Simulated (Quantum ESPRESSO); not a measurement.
# Band structure of AlP

AlP (space group P6₃mc, No. 186), a = 3.861 Å and c = 6.333 Å. These bands were calculated in Quantum ESPRESSO with the PBEsol functional (a plane-wave cutoff of 544 eV and 6 × 6 × 4 k-points). Dots are the computed points. Zero is the top of the valence band.

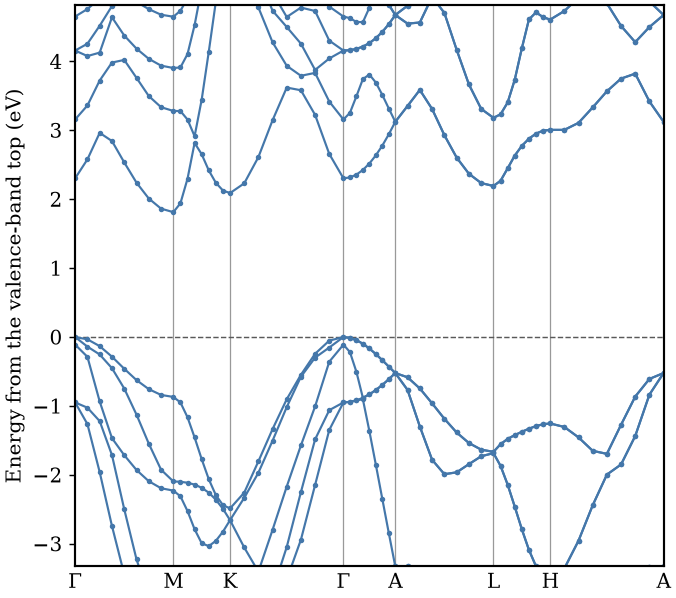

Along this path the valence-band top lies at Γ and the conduction-band bottom at M. That makes an indirect gap of 1.81 eV. Vertical transitions start at 2.30 eV, at Γ. Gaps from PBEsol tend to fall short of measured ones, often by a third or more. This is not the usual form of AlP, which has the space group F4̄3m.

Wall times in the study that this comes from, which may hold more runs than are used here (Quantum ESPRESSO's pw.x, PBEsol, AlP, 4 atoms, cutoff 40 Ry), all on 4 MPI ranks of Arm Neoverse V1, shared host:

| run | k-mesh | wall time |
| --- | --- | --- |
| SCF | 6×6×4 | 6.9 s |
| bands at fixed density | – | 24 s |

Each time is that of one step. Some steps read the files of earlier runs, which need not all be listed here.

[This study's Quantum ESPRESSO runs used version 7.5.]
